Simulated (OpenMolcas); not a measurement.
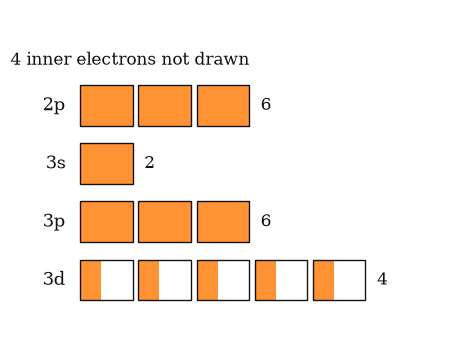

*The outer shells of the leading configuration of the lowest level: a box for each of the 2l + 1 orbitals, shaded by the share of the shell that is filled, with the electron count at the right.*

**Multiconfigurational calculation for Fe⁴⁺**

System: Fe⁴⁺, among 5 point charges of −2.5 e at 2.02 Å, trigonal bipyramid (D3h), axial distortion 0.93, whose field is part of the energies.
Method: state-averaged SS-CASPT2, IPEA shift 0.25, imaginary shift 0.1 hartree, closed shells 3s 3p correlated, active space 4 electrons in the shell 3d, basis ANO-RCC-VDZP, DKH2 scalar Hamiltonian, spin-orbit coupling by RASSI with atomic mean-field integrals (OpenMolcas).

**Summary**

- outcome: converged
- energy of the lowest spin-free term: −1281.24535 hartree
- energy of the lowest spin-orbit level: −1281.24594 hartree
- CASPT2 correlation energy: −0.2308 hartree
- largest spread among components of a term: 123.6 cm⁻¹
- lowest reference weight: 0.957
- hardware: 1 thread of Arm Neoverse V2, 24 GiB of memory available, shared host
- wall time: 6.1 s

**Remarks**

The components of ⁵E, which symmetry makes degenerate, are split by 124 cm⁻¹ in CASPT2, and those of 3 more by over 50 cm⁻¹. This is an artefact; the levels of such states rest on averages and are uncertain by about as much. Limits: point charges lack covalency, field too small at true ligand charges; small active space favours high spin, ground spin may be wrong.

**The input**
```
&GATEWAY
Coord
1

Fe 0.0 0.0 0.0
Basis=ANO-RCC-VDZP
Group=NoSym
NoMove
AngMom=0.0 0.0 0.0
AMFI
XField
5 Angstrom 0
2.020000 0.000000 0.000000 -2.500000
-1.010000 1.749371 0.000000 -2.500000
-1.010000 -1.749371 0.000000 -2.500000
0.000000 0.000000 1.878600 -2.500000
0.000000 0.000000 -1.878600 -2.500000
&SEWARD
&RASSCF
FileOrb=start.orb
Symmetry=1
Spin=5
nActEl=4 0 0
Inactive=9
Ras2=5
CIRoot=5 5 1
SDav=5
CIMx=300
Iter=120 100
PrWF=0.3
OrbListing=Nothing
MaxOrb=0
>>> COPY $Project.JobIph JOB001
&RASSCF
FileOrb=start.orb
Symmetry=1
Spin=3
nActEl=4 0 0
Inactive=9
Ras2=5
CIRoot=45 45 1
SDav=45
CIMx=300
Iter=120 100
PrWF=0.3
OrbListing=Nothing
MaxOrb=0
>>> COPY $Project.JobIph JOB002
&RASSCF
FileOrb=start.orb
Symmetry=1
Spin=1
nActEl=4 0 0
Inactive=9
Ras2=5
CIRoot=50 50 1
SDav=50
CIMx=300
Iter=120 100
PrWF=0.3
OrbListing=Nothing
MaxOrb=0
>>> COPY $Project.JobIph JOB003
&RASSI
NrOfJobIphs=3 5 45 50
1 2 3 4 5
1 2 3 4 5 6 7 8 9 10 11 12 13 14 15 16 17 18 19 20 21 22 23 24 25 26 27
28 29 30 31 32 33 34 35 36 37 38 39 40 41 42 43 44 45
1 2 3 4 5 6 7 8 9 10 11 12 13 14 15 16 17 18 19 20 21 22 23 24 25 26 27
28 29 30 31 32 33 34 35 36 37 38 39 40 41 42 43 44 45 46 47 48 49 50
IphNames
JOB001
JOB002
JOB003
EJob
SpinOrbit
DIPRint=1.0
SOCoupling=1000.0
Subsets=2
Property=9
'ANGMOM' 1 'ANGMOM' 2 'ANGMOM' 3 'MLTPL  1' 1 'MLTPL  1' 2 'MLTPL  1' 3
'AMFI' 1 'AMFI' 2 'AMFI' 3
SOProperty=3
'ANGMOM' 1 'ANGMOM' 2 'ANGMOM' 3
>>> COPY JOB001 $Project.JobIph
&CASPT2
Multistate=5 1 2 3 4 5
NoMult
Frozen=5
IPEA=0.25
Imaginary=0.1
MaxIter=60
WThr=0.0 0.3 0.05
PrWF=0.5
NoMix
>>> COPY JOB002 $Project.JobIph
&CASPT2
Multistate=45 1 2 3 4 5 6 7 8 9 10 11 12 13 14 15 16 17 18 19 20 21 22
23 24 25 26 27 28 29 30 31 32 33 34 35 36 37 38 39 40 41 42 43 44 45
NoMult
Frozen=5
IPEA=0.25
Imaginary=0.1
MaxIter=60
WThr=0.0 0.3 0.05
PrWF=0.5
NoMix
>>> COPY JOB003 $Project.JobIph
&CASPT2
Multistate=50 1 2 3 4 5 6 7 8 9 10 11 12 13 14 15 16 17 18 19 20 21 22
23 24 25 26 27 28 29 30 31 32 33 34 35 36 37 38 39 40 41 42 43 44 45 46
47 48 49 50
NoMult
Frozen=5
IPEA=0.25
Imaginary=0.1
MaxIter=60
WThr=0.0 0.3 0.05
PrWF=0.5
NoMix
```

The file start.orb holds starting orbitals from an earlier step. A driver script formed the levels outside the program, from RASSI's spin-orbit matrix and the CASPT2 energies (for multi-state variants, the effective Hamiltonian), averaged over the components of each term or state. The log and the time are those of the CASPT2 step.

Command:
```bash
OMP_NUM_THREADS=1 MOLCAS_MEM=1689 MOLCAS_PROJECT=a pymolcas a.inp > a.log  # once for each step of the input, in one work folder
```

**Output (extracts)**
```
--- CASPT2 ---
Orbital specifications:
      -----------------------

      Symmetry species                           1
                                                 a
      Frozen orbitals                            5
      Inactive orbitals                          4
      Active orbitals                            5
      Secondary orbitals                        20
      Deleted orbitals                           0
      Number of basis functions                 34
Type of calculation                        SS-CASPT2
      Fock operator                              state-specific
      IPEA shift                                 0.25
      Real shift                                 0.00
      Imaginary shift                            0.10
      The input orbitals will be transformed to quasi-canonical
Reference energy:       -1281.0145039317
      E2 (Non-variational):      -0.2307999121
      Shift correction:          -0.0000490844
      E2 (Variational):          -0.2308489965
      Total energy:           -1281.2453529283
      Residual norm:              0.0000004143
      Reference weight:           0.96893
      Contributions to the CASPT2 correlation energy
      Active & Virtual Only:         -0.0252339646
      One Inactive Excited:          -0.1145390930
      Two Inactive Excited:          -0.0910268544
Reference energy:       -1280.9963139067
      E2 (Non-variational):      -0.2300779611
      Shift correction:          -0.0000482306
      E2 (Variational):          -0.2301261918
      Total energy:           -1281.2264400985
      Residual norm:              0.0000004971
      Reference weight:           0.96915
      Contributions to the CASPT2 correlation energy
      Active & Virtual Only:         -0.0247624693
      One Inactive Excited:          -0.1143390178
      Two Inactive Excited:          -0.0909764740
::    CASPT2 Root  1     Total energy:  -1281.24535293
::    CASPT2 Root  2     Total energy:  -1281.22644010
::    CASPT2 Root  3     Total energy:  -1281.22644008
::    CASPT2 Root  4     Total energy:  -1281.21445908
::    CASPT2 Root  5     Total energy:  -1281.21502220
--- CASPT2 ---
Orbital specifications:
      -----------------------

      Symmetry species                           1
                                                 a
      Frozen orbitals                            5
      Inactive orbitals                          4
      Active orbitals                            5
      Secondary orbitals                        20
      Deleted orbitals                           0
      Number of basis functions                 34
Type of calculation                        SS-CASPT2
      Fock operator                              state-specific
      IPEA shift                                 0.25
      Real shift                                 0.00
      Imaginary shift                            0.10
      The input orbitals will be transformed to quasi-canonical
Reference energy:       -1280.8867178669
      E2 (Non-variational):      -0.2333043730
      Shift correction:          -0.0000532946
      E2 (Variational):          -0.2333576675
      Total energy:           -1281.1200755344
      Residual norm:              0.0000002507
      Reference weight:           0.96811
      Contributions to the CASPT2 correlation energy
      Active & Virtual Only:         -0.0242167989
      One Inactive Excited:          -0.1234824021
      Two Inactive Excited:          -0.0856051720
Reference energy:       -1280.8867178669
      E2 (Non-variational):      -0.2333106137
      Shift correction:          -0.0000533045
      E2 (Variational):          -0.2333639182
      Total energy:           -1281.1200817851
      Residual norm:              0.0000002510
      Reference weight:           0.96810
      Contributions to the CASPT2 correlation energy
      Active & Virtual Only:         -0.0242175146
      One Inactive Excited:          -0.1234861953
      Two Inactive Excited:          -0.0856069038
::    CASPT2 Root  1     Total energy:  -1281.12007553
::    CASPT2 Root  2     Total energy:  -1281.12008179
::    CASPT2 Root  3     Total energy:  -1281.11706970
::    CASPT2 Root  4     Total energy:  -1281.11706562
::    CASPT2 Root  5     Total energy:  -1281.11175578
::    CASPT2 Root  6     Total energy:  -1281.11172848
::    CASPT2 Root  7     Total energy:  -1281.10870684
::    CASPT2 Root  8     Total energy:  -1281.10871091
::    CASPT2 Root  9     Total energy:  -1281.11524086
::    CASPT2 Root 10     Total energy:  -1281.10532559
::    CASPT2 Root 11     Total energy:  -1281.10532551
::    CASPT2 Root 12     Total energy:  -1281.10295481
::    CASPT2 Root 13     Total energy:  -1281.10555476
::    CASPT2 Root 14     Total energy:  -1281.10555514
::    CASPT2 Root 15     Total energy:  -1281.10135118
::    CASPT2 Root 16     Total energy:  -1281.10124071
::    CASPT2 Root 17     Total energy:  -1281.10193874
::    CASPT2 Root 18     Total energy:  -1281.10193883
::    CASPT2 Root 19     Total energy:  -1281.09880380
::    CASPT2 Root 20     Total energy:  -1281.09881212
::    CASPT2 Root 21     Total energy:  -1281.09546542
::    CASPT2 Root 22     Total energy:  -1281.08763725
::    CASPT2 Root 23     Total energy:  -1281.08763760
::    CASPT2 Root 24     Total energy:  -1281.08033032
::    CASPT2 Root 25     Total energy:  -1281.07849645
::    CASPT2 Root 26     Total energy:  -1281.07832193
::    CASPT2 Root 27     Total energy:  -1281.07862998
::    CASPT2 Root 28     Total energy:  -1281.07859201
::    CASPT2 Root 29     Total energy:  -1281.06833123
::    CASPT2 Root 30     Total energy:  -1281.06832123
--- CASPT2 ---
Orbital specifications:
      -----------------------

      Symmetry species                           1
                                                 a
      Frozen orbitals                            5
      Inactive orbitals                          4
      Active orbitals                            5
      Secondary orbitals                        20
      Deleted orbitals                           0
      Number of basis functions                 34
Type of calculation                        SS-CASPT2
      Fock operator                              state-specific
      IPEA shift                                 0.25
      Real shift                                 0.00
      Imaginary shift                            0.10
      The input orbitals will be transformed to quasi-canonical
Reference energy:       -1280.8330127849
      E2 (Non-variational):      -0.2338307111
      Shift correction:          -0.0000530135
      E2 (Variational):          -0.2338837245
      Total energy:           -1281.0668965094
      Residual norm:              0.0000001293
      Reference weight:           0.96810
      Contributions to the CASPT2 correlation energy
      Active & Virtual Only:         -0.0225111996
      One Inactive Excited:          -0.1295448625
      Two Inactive Excited:          -0.0817746489
Reference energy:       -1280.8330127458
      E2 (Non-variational):      -0.2340449372
      Shift correction:          -0.0000532525
      E2 (Variational):          -0.2340981896
      Total energy:           -1281.0671109354
      Residual norm:              0.0000001337
      Reference weight:           0.96803
      Contributions to the CASPT2 correlation energy
      Active & Virtual Only:         -0.0225643580
      One Inactive Excited:          -0.1297059207
      Two Inactive Excited:          -0.0817746584
::    CASPT2 Root  1     Total energy:  -1281.06689651
::    CASPT2 Root  2     Total energy:  -1281.06711094
::    CASPT2 Root  3     Total energy:  -1281.05845380
::    CASPT2 Root  4     Total energy:  -1281.05694708
::    CASPT2 Root  5     Total energy:  -1281.05694830
::    CASPT2 Root  6     Total energy:  -1281.05787000
::    CASPT2 Root  7     Total energy:  -1281.05791538
::    CASPT2 Root  8     Total energy:  -1281.04824791
::    CASPT2 Root  9     Total energy:  -1281.04824666
::    CASPT2 Root 10     Total energy:  -1281.05738376
::    CASPT2 Root 11     Total energy:  -1281.05734495
::    CASPT2 Root 12     Total energy:  -1281.04911105
::    CASPT2 Root 13     Total energy:  -1281.04885660
::    CASPT2 Root 14     Total energy:  -1281.04834478
::    CASPT2 Root 15     Total energy:  -1281.04811236
::    CASPT2 Root 16     Total energy:  -1281.04361893
::    CASPT2 Root 17     Total energy:  -1281.04358268
::    CASPT2 Root 18     Total energy:  -1281.04815273
::    CASPT2 Root 19     Total energy:  -1281.04265662
::    CASPT2 Root 20     Total energy:  -1281.04265662
::    CASPT2 Root 21     Total energy:  -1281.03150069
::    CASPT2 Root 22     Total energy:  -1281.03170101
::    CASPT2 Root 23     Total energy:  -1281.03098609
::    CASPT2 Root 24     Total energy:  -1281.01554777
::    CASPT2 Root 25     Total energy:  -1281.01551786
::    CASPT2 Root 26     Total energy:  -1281.00227419
::    CASPT2 Root 27     Total energy:  -1280.99805839
::    CASPT2 Root 28     Total energy:  -1280.99805831
::    CASPT2 Root 29     Total energy:  -1280.99135223
::    CASPT2 Root 30     Total energy:  -1280.99133150
```

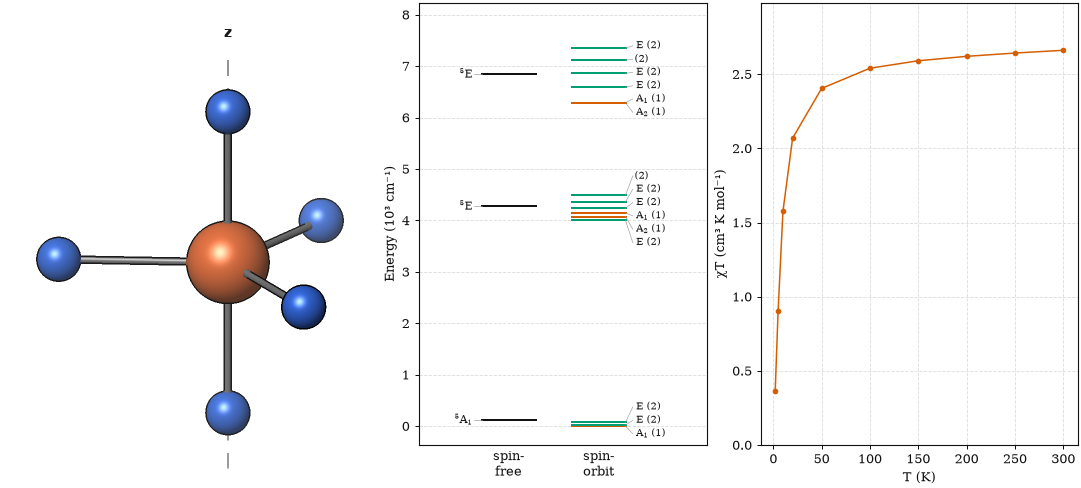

*Fe⁴⁺ (3d⁴) among 5 point charges of −2.5 e at 2.02 Å, arranged as: trigonal bipyramid (D3h), axial distortion 0.93, with its levels and susceptibility. Labels give the representation in O, Td, D4 or D3 as the site allows (double group for half-integer spin) where it could be assigned and, in brackets, the degeneracy; spin-free states, where drawn, share the zero of the spin-orbit levels. Powder susceptibility by Van Vleck's formula.*

The ground level is A₁, non-degenerate, 100 % from states of spin multiplicity 5. The next level lies at 19 cm⁻¹ (E). The lowest spin-free state is ⁵A₁, from the free-ion D term; of the same spin there follow at 4,150 cm⁻¹ (⁵E) and 6,720 cm⁻¹ (⁵E) above it. χT is 0.365 cm³ K mol⁻¹ at 2 K and 2.66 at 300 K, an effective moment of 4.61 μB.
